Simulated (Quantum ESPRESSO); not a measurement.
# Magnetic state of Li2CoCl4 from several starts, part 2 of 3

Aim: find out which collinear order of Li2CoCl4 costs least.

Quantum ESPRESSO 7.5; PBE with U = 3.5 eV on Co d (ortho-atomic projectors); plane waves with GBRV 1.5 PBE potentials, no spin-orbit coupling.

So far, absolute magnetization (μB): step 2 (start 1: ferro +) 3.05.

## 3. Run 2 (antiferro q=(0,0,1/2) +−)

This order needs a doubled cell of 14 atoms. The wavevector q is in fractions of the reciprocal vectors of the crystal's primitive cell, as the cells of these inputs are built from it; moments change sign between cells as cos(2π q·R).

pw.in

```
&CONTROL
  calculation = 'scf'
  prefix = 'pwscf'
  outdir = './tmp'
  pseudo_dir = './pseudo'
  disk_io = 'nowf'
/
&SYSTEM
  ibrav = 0
  celldm(1) = 8
  nat = 14
  ntyp = 4
  ecutwfc = 40
  ecutrho = 280
  nbnd = 68
  occupations = 'smearing'
  smearing = 'fd'
  degauss = 0.00367493
  nspin = 2
  starting_magnetization(1) = 0
  starting_magnetization(2) = 0.1765
  starting_magnetization(3) = -0.1765
  starting_magnetization(4) = 0
/
&ELECTRONS
  conv_thr = 2.8d-08
  electron_maxstep = 150
  mixing_beta = 0.3
/
ATOMIC_SPECIES
Li      6.9400 li_pbe_v1.4.uspp.F.UPF
Co1    58.9332 co_pbe_v1.2.uspp.F.UPF
Co2    58.9332 co_pbe_v1.2.uspp.F.UPF
Cl     35.4500 cl_pbe_v1.4.uspp.F.UPF
CELL_PARAMETERS alat
   0.8549172341114   -1.1611346323881    0.0000000000000
   0.8549172341114    1.1611346323881    0.0000000000000
   0.0000000000000    0.0000000000000    1.6957835702500
ATOMIC_POSITIONS crystal
Li      0.5000000000    0.0000000000    0.2500000000
Li      0.5000000000    0.0000000000    0.7500000000
Li      0.0000000000    0.5000000000    0.2500000000
Li      0.0000000000    0.5000000000    0.7500000000
Co1     0.0000000000    0.0000000000    0.0000000000
Co2     0.0000000000    0.0000000000    0.5000000000
Cl      0.7713001700    0.7713001700    0.2500000000
Cl      0.7713001700    0.7713001700    0.7500000000
Cl      0.7664696000    0.2335304000    0.0000000000
Cl      0.7664696000    0.2335304000    0.5000000000
Cl      0.2286998300    0.2286998300    0.2500000000
Cl      0.2286998300    0.2286998300    0.7500000000
Cl      0.2335304000    0.7664696000    0.0000000000
Cl      0.2335304000    0.7664696000    0.5000000000
K_POINTS automatic
6 6 3 0 0 0
HUBBARD {ortho-atomic}
U Co1-3d 3.5000
U Co2-3d 3.5000
```

Started as:

```sh
$ OMP_NUM_THREADS=1 mpirun -n 4 pw.x -nk 4 -in pw.in > pw.out
```

The program printed:

```text
[banner, memory and clock lines left out]
Program PWSCF v.7.5 starts

     Message from routine setup:
     using ibrav=0 with symmetry is DISCOURAGED, use correct ibrav instead

     bravais-lattice index     =            0
     lattice parameter (alat)  =       8.0000  a.u.
     unit-cell volume          =    1723.7609 (a.u.)^3
     number of atoms/cell      =           14
     number of atomic types    =            4
     number of electrons       =       102.00
     number of Kohn-Sham states=           68
     kinetic-energy cutoff     =      40.0000  Ry
     charge density cutoff     =     280.0000  Ry
     scf convergence threshold =      2.8E-08
     mixing beta               =       0.3000
     number of iterations used =            8  plain     mixing
     Exchange-correlation=  SLA  PW   PBX  PBC
                           (   1   4   3   4   0   0   0)
     Hubbard projectors: ortho-atomic
     Hubbard parameters of DFT+U (Dudarev formulation) in eV:
     U(Co1-3d) =  3.5000
     U(Co2-3d) =  3.5000

     Internal variables: lda_plus_u =T, lda_plus_u_kind = 0

     Internal variables: orbital_resolved =F, hub_pot_fix =F, apply_U = F

     celldm(1)=   8.000000  celldm(2)=   0.000000  celldm(3)=   0.000000
     celldm(4)=   0.000000  celldm(5)=   0.000000  celldm(6)=   0.000000

     crystal axes: (cart. coord. in units of alat)
               a(1) = (   0.854917  -1.161135   0.000000 )
               a(2) = (   0.854917   1.161135   0.000000 )
               a(3) = (   0.000000   0.000000   1.695784 )

     reciprocal axes: (cart. coord. in units 2 pi/alat)
               b(1) = (  0.584852 -0.430613  0.000000 )
               b(2) = (  0.584852  0.430613 -0.000000 )
               b(3) = ( -0.000000  0.000000  0.589698 )

     PseudoPot. # 1 for Li read from file:
     li_pbe_v1.4.uspp.F.UPF
     Pseudo is Ultrasoft, Zval =  3.0

     PseudoPot. # 2 for Co read from file:
     co_pbe_v1.2.uspp.F.UPF
     Pseudo is Ultrasoft + core correction, Zval = 17.0

     PseudoPot. # 3 for Co read from file:
     co_pbe_v1.2.uspp.F.UPF
     Pseudo is Ultrasoft + core correction, Zval = 17.0

     PseudoPot. # 4 for Cl read from file:
     cl_pbe_v1.4.uspp.F.UPF
     Pseudo is Ultrasoft + core correction, Zval =  7.0

     atomic species   valence    mass     pseudopotential
     Li                3.00     6.94000     Li( 1.00)
     Co1              17.00    58.93320     Co( 1.00)
     Co2              17.00    58.93320     Co( 1.00)
     Cl                7.00    35.45000     Cl( 1.00)

     Starting magnetic structure
     atomic species   magnetization
     Li              0.000
     Co1             0.176
     Co2            -0.176
     Cl              0.000

      8 Sym. Ops., with inversion, found

   Cartesian axes

     site n.     atom                  positions (alat units)
         1        Li     tau(   1) = (   0.4274586  -0.5805673   0.4239459  )
         2        Li     tau(   2) = (   0.4274586  -0.5805673   1.2718377  )
         3        Li     tau(   3) = (   0.4274586   0.5805673   0.4239459  )
         4        Li     tau(   4) = (   0.4274586   0.5805673   1.2718377  )
         5        Co1    tau(   5) = (   0.0000000   0.0000000   0.0000000  )
         6        Co2    tau(   6) = (   0.0000000   0.0000000   0.8478918  )
         7        Cl     tau(   7) = (   1.3187956  -0.0000000   0.4239459  )
         8        Cl     tau(   8) = (   1.3187956  -0.0000000   1.2718377  )
         9        Cl     tau(   9) = (   0.8549172  -0.6188142   0.0000000  )
        10        Cl     tau(  10) = (   0.8549172  -0.6188142   0.8478918  )
        11        Cl     tau(  11) = (   0.3910389  -0.0000000   0.4239459  )
        12        Cl     tau(  12) = (   0.3910389  -0.0000000   1.2718377  )
        13        Cl     tau(  13) = (   0.8549172   0.6188142   0.0000000  )
        14        Cl     tau(  14) = (   0.8549172   0.6188142   0.8478918  )

     number of k points=    26  Fermi-Dirac smearing, width (Ry)=  0.0037
                       cart. coord. in units 2pi/alat
        k(    1) = (   0.0000000   0.0000000   0.0000000), wk =   0.0092593
        k(    2) = (   0.0000000   0.0000000   0.1965660), wk =   0.0185185
        k(    3) = (   0.0974753   0.0717689   0.0000000), wk =   0.0370370
        k(    4) = (   0.0974753   0.0717689   0.1965660), wk =   0.0740741
        k(    5) = (   0.1949506   0.1435378   0.0000000), wk =   0.0370370
        [... 21 further k-points ...]

     Dense  grid:   136341 G-vectors     FFT dimensions: (  64,  64,  75)

     Smooth grid:    58889 G-vectors     FFT dimensions: (  48,  48,  60)

     Check: negative core charge=   -0.000010
     Generating pointlists ...
     new r_m :   0.2400 (alat units)  1.9196 (a.u.) for type    1
     new r_m :   0.2237 (alat units)  1.7897 (a.u.) for type    2
     new r_m :   0.2237 (alat units)  1.7897 (a.u.) for type    3
     new r_m :   0.2237 (alat units)  1.7897 (a.u.) for type    4

     Initial potential from superposition of free atoms

     starting charge      98.1970, renormalised to     102.0000

     negative rho (up, down):  6.297E-02 6.296E-02

     STARTING HUBBARD OCCUPATIONS:

     =================== HUBBARD OCCUPATIONS ===================
     ------------------------ ATOM    5 ------------------------
     Tr[ns(  5)] (up, down, total) =   5.00000  2.00000  7.00000
     Atomic magnetic moment for atom   5 =   3.00000
     [... lines left out ...]
     ------------------------ ATOM    6 ------------------------
     Tr[ns(  6)] (up, down, total) =   2.00000  5.00000  7.00000
     Atomic magnetic moment for atom   6 =  -3.00000
     [... lines left out ...]
     Number of occupied Hubbard levels =   14.0000

     Atomic wfc used for Hubbard projectors are orthogonalized

     Starting wfcs are   78 randomized atomic wfcs

     Self-consistent Calculation

     iteration #  1     ecut=    40.00 Ry     beta= 0.30
     Davidson diagonalization with overlap
     ethr =  1.00E-02,  avg # of iterations =  5.8

     =================== HUBBARD OCCUPATIONS ===================
     ------------------------ ATOM    5 ------------------------
     Tr[ns(  5)] (up, down, total) =   4.57554  0.40598  4.98152
     Atomic magnetic moment for atom   5 =   4.16956
     [... lines left out ...]
     ------------------------ ATOM    6 ------------------------
     Tr[ns(  6)] (up, down, total) =   0.40603  4.57498  4.98101
     Atomic magnetic moment for atom   6 =  -4.16895
     [... lines left out ...]
     Number of occupied Hubbard levels =    9.9625

     negative rho (up, down):  6.246E-02 6.247E-02

     total energy              =    -916.02252169 Ry
     estimated scf accuracy    <      16.66983522 Ry

     total magnetization       =     0.00 Bohr mag/cell
     absolute magnetization    =     8.78 Bohr mag/cell

     iteration #  2     ecut=    40.00 Ry     beta= 0.30
     Davidson diagonalization with overlap
     ethr =  1.00E-02,  avg # of iterations =  4.0

     negative rho (up, down):  6.141E-02 6.140E-02

     total energy              =    -919.53003168 Ry
     estimated scf accuracy    <      27.88620862 Ry

     total magnetization       =     0.00 Bohr mag/cell
     absolute magnetization    =     1.14 Bohr mag/cell

     [... further iterations left out ...]

     iteration # 13     ecut=    40.00 Ry     beta= 0.30
     Davidson diagonalization with overlap
     ethr =  4.75E-09,  avg # of iterations =  4.3

     negative rho (up, down):  5.811E-02 5.811E-02

     total energy              =    -922.35960194 Ry
     estimated scf accuracy    <       0.00000103 Ry

     total magnetization       =    -0.00 Bohr mag/cell
     absolute magnetization    =     5.78 Bohr mag/cell

     iteration # 14     ecut=    40.00 Ry     beta= 0.30
     Davidson diagonalization with overlap
     ethr =  1.01E-09,  avg # of iterations =  3.3

     negative rho (up, down):  5.811E-02 5.810E-02

     Magnetic moment per site  (integrated on atomic sphere of radius R)
     atom   1 (R=0.240)  charge=  2.2607  magn=  0.0000
     atom   2 (R=0.240)  charge=  2.2607  magn=  0.0000
     atom   3 (R=0.240)  charge=  2.2607  magn=  0.0000
     atom   4 (R=0.240)  charge=  2.2607  magn=  0.0000
     atom   5 (R=0.224)  charge= 14.9206  magn=  2.5605
     atom   6 (R=0.224)  charge= 14.9210  magn= -2.5605
     atom   7 (R=0.224)  charge=  4.9833  magn= -0.0000
     atom   8 (R=0.224)  charge=  4.9833  magn= -0.0000
     atom   9 (R=0.224)  charge=  4.9993  magn=  0.0271
     atom  10 (R=0.224)  charge=  4.9997  magn= -0.0271
     atom  11 (R=0.224)  charge=  4.9833  magn= -0.0000
     atom  12 (R=0.224)  charge=  4.9833  magn= -0.0000
     atom  13 (R=0.224)  charge=  4.9993  magn=  0.0271
     atom  14 (R=0.224)  charge=  4.9997  magn= -0.0271

     End of self-consistent calculation

     =================== HUBBARD OCCUPATIONS ===================
     ------------------------ ATOM    5 ------------------------
     Tr[ns(  5)] (up, down, total) =   4.97528  2.35964  7.33492
     Atomic magnetic moment for atom   5 =   2.61564
     [... lines left out ...]
     ------------------------ ATOM    6 ------------------------
     Tr[ns(  6)] (up, down, total) =   2.35970  4.97528  7.33498
     Atomic magnetic moment for atom   6 =  -2.61558
     [... lines left out ...]
     Number of occupied Hubbard levels =   14.6699

     [... lines left out ...]
     the Fermi energy is     4.9043 ev

!    total energy              =    -922.35960232 Ry
     estimated scf accuracy    <       0.00000002 Ry
     smearing contrib. (-TS)   =      -0.00000000 Ry
     internal energy E=F+TS    =    -922.35960232 Ry

     The total energy is F=E-TS. E is the sum of the following terms:
     one-electron contribution =    -732.14466553 Ry
     hartree contribution      =     395.18057032 Ry
     xc contribution           =    -155.18505969 Ry
     ewald contribution        =    -430.30675014 Ry
     Hubbard energy            =       0.09630272 Ry

     total magnetization       =    -0.00 Bohr mag/cell
     absolute magnetization    =     5.78 Bohr mag/cell

     convergence has been achieved in  14 iterations
```

Elapsed: 4.4 min, on 4 MPI ranks of Arm Neoverse V1, shared host; peak memory 1.6 GiB.

Spin moment in the atom's sphere by atom:

```
atom  spin moment in the atom's sphere (μB)
 Li1                                   0.00
 Li2                                   0.00
 Li3                                   0.00
 Li4                                   0.00
 Co5                                   2.56
 Co6                                  -2.56
 Cl7                                   0.00
 Cl8                                   0.00
 Cl9                                   0.03
Cl10                                  -0.03
Cl11                                   0.00
Cl12                                   0.00
Cl13                                   0.03
Cl14                                  -0.03
```

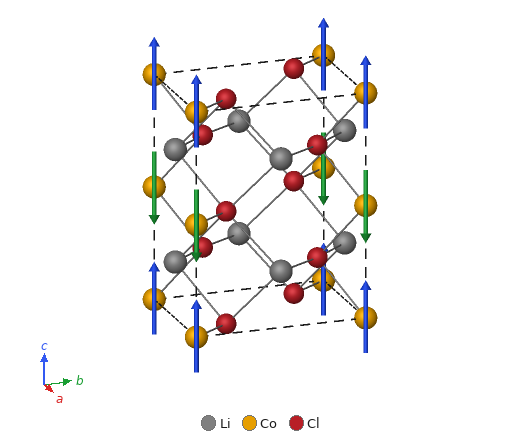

Spin moment in the atom's sphere as arrows, the longest 2.56 μB. Up and down stand for the sign. Arrows give size and sign along the axis of quantisation, drawn up and down the page. The two directions have two colours. Some periodic images of atoms are drawn too.

Numbers from this step:

- smearing term TS: 1.45e-10 eV
- magnetization: 0 μB
- absolute magnetization: 5.781 μB
- final state: antiferromagnetic

## 4. Run 3, typed as antiferro q=(0,1/2,1/2) +−

The cell is doubled to 14 atoms to hold this order.

pw.in

```
&CONTROL
  calculation = 'scf'
  prefix = 'pwscf'
  outdir = './tmp'
  pseudo_dir = './pseudo'
  disk_io = 'nowf'
/
&SYSTEM
  ibrav = 0
  celldm(1) = 8
  nat = 14
  ntyp = 4
  ecutwfc = 40
  ecutrho = 280
  nbnd = 68
  occupations = 'smearing'
  smearing = 'fd'
  degauss = 0.00367493
  nspin = 2
  starting_magnetization(1) = 0
  starting_magnetization(2) = 0.1765
  starting_magnetization(3) = -0.1765
  starting_magnetization(4) = 0
/
&ELECTRONS
  conv_thr = 2.8d-08
  electron_maxstep = 150
  mixing_beta = 0.3
/
ATOMIC_SPECIES
Li      6.9400 li_pbe_v1.4.uspp.F.UPF
Co1    58.9332 co_pbe_v1.2.uspp.F.UPF
Co2    58.9332 co_pbe_v1.2.uspp.F.UPF
Cl     35.4500 cl_pbe_v1.4.uspp.F.UPF
CELL_PARAMETERS alat
   0.8549172341114   -1.1611346323881    0.0000000000000
   1.7098344682229    2.3222692647761    0.0000000000000
   0.8549172341114    1.1611346323881    0.8478917851250
ATOMIC_POSITIONS crystal
Li      0.5000000000    0.7500000000    0.5000000000
Li      0.5000000000    0.2500000000    0.5000000000
Li      0.0000000000    0.0000000000    0.5000000000
Li      0.0000000000    0.5000000000    0.5000000000
Co1     0.0000000000    0.0000000000    0.0000000000
Co2     0.0000000000    0.5000000000    0.0000000000
Cl      0.7713001700    0.1356500850    0.5000000000
Cl      0.7713001700    0.6356500850    0.5000000000
Cl      0.7664696000    0.1167652000    0.0000000000
Cl      0.7664696000    0.6167652000    0.0000000000
Cl      0.2286998300    0.8643499150    0.5000000000
Cl      0.2286998300    0.3643499150    0.5000000000
Cl      0.2335304000    0.3832348000    0.0000000000
Cl      0.2335304000    0.8832348000    0.0000000000
K_POINTS automatic
6 3 6 0 0 0
HUBBARD {ortho-atomic}
U Co1-3d 3.5000
U Co2-3d 3.5000
```

The program printed:

```text
     [... lines left out ...]
Program PWSCF v.7.5 starts
     [... lines left out ...]
     number of atoms/cell      =           14
     [... lines left out ...]
     number of electrons       =       102.00
     number of Kohn-Sham states=           68
     kinetic-energy cutoff     =      40.0000  Ry
     charge density cutoff     =     280.0000  Ry
     scf convergence threshold =      2.8E-08
     [... lines left out ...]
      4 Sym. Ops., with inversion, found
     [... lines left out ...]
     number of k points=    40  Fermi-Dirac smearing, width (Ry)=  0.0037
     [... lines left out ...]
     iteration # 23     ecut=    40.00 Ry     beta= 0.30
     [... lines left out ...]
     Magnetic moment per site  (integrated on atomic sphere of radius R)
     atom   1 (R=0.240)  charge=  2.2606  magn= -0.0000
     atom   2 (R=0.240)  charge=  2.2606  magn= -0.0000
     atom   3 (R=0.240)  charge=  2.2606  magn= -0.0000
     atom   4 (R=0.240)  charge=  2.2606  magn= -0.0000
     atom   5 (R=0.224)  charge= 14.9206  magn=  2.5612
     atom   6 (R=0.224)  charge= 14.9203  magn= -2.5612
     atom   7 (R=0.224)  charge=  4.9832  magn=  0.0000
     atom   8 (R=0.224)  charge=  4.9831  magn=  0.0000
     atom   9 (R=0.224)  charge=  4.9992  magn=  0.0283
     atom  10 (R=0.224)  charge=  4.9996  magn= -0.0283
     atom  11 (R=0.224)  charge=  4.9832  magn=  0.0000
     atom  12 (R=0.224)  charge=  4.9831  magn=  0.0000
     atom  13 (R=0.224)  charge=  4.9996  magn= -0.0283
     atom  14 (R=0.224)  charge=  4.9992  magn=  0.0283
     [... lines left out ...]
     Tr[ns(  5)] (up, down, total) =   4.97539  2.35922  7.33461
     [... lines left out ...]
     Tr[ns(  6)] (up, down, total) =   2.35919  4.97540  7.33459
     [... lines left out ...]
     the Fermi energy is     4.9043 ev
!    total energy              =    -922.35944411 Ry
     estimated scf accuracy    <       0.00000001 Ry
     smearing contrib. (-TS)   =      -0.00000000 Ry
     [... lines left out ...]
     total magnetization       =     0.00 Bohr mag/cell
     absolute magnetization    =     5.79 Bohr mag/cell
     convergence has been achieved in  23 iterations
```

Wall time 15 min (4 MPI ranks); peak memory 1.9 GiB.

Spin moment in the atom's sphere by atom:

```
atom  spin moment in the atom's sphere (μB)
 Li1                                   0.00
 Li2                                   0.00
 Li3                                   0.00
 Li4                                   0.00
 Co5                                   2.56
 Co6                                  -2.56
 Cl7                                   0.00
 Cl8                                   0.00
 Cl9                                   0.03
Cl10                                  -0.03
Cl11                                   0.00
Cl12                                   0.00
Cl13                                  -0.03
Cl14                                   0.03
```

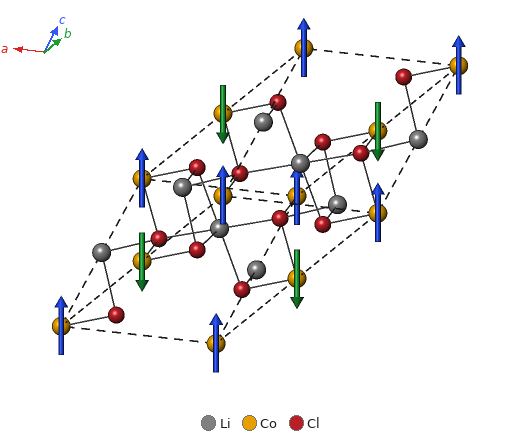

Spin moment in the atom's sphere as arrows, the longest 2.56 μB. Up and down stand for the sign. Arrows give size and sign along the axis of quantisation, drawn up and down the page. The two directions have two colours. Bonds to atoms that aren't drawn are left out. Some periodic images of atoms are drawn too.

Numbers from this step:

| Item | Value |
| --- | --- |
| smearing term TS | 2.05e-10 eV |
| magnetization | 0 μB |
| absolute magnetization | 5.79 μB |
| final state | antiferromagnetic |

(Continued in part 3 of 3.)

[Logs and program files are shortened in this print: banners, set-up blocks, solver, clock and traceback lines can be left out without a mark of their own.]

[Logs are printed without paths, hosts, clocks, repeated set-up lines and the standing remarks that a program may print on its own settings, such as how far it seeks lower states.]

[Hosts, paths, dates, database ids (printed as entryN), source tags and the programs' standing remarks are cut or masked in the printed files.]

[Where a cell is said to come from a database of computed structures, the database is the Materials Project.]
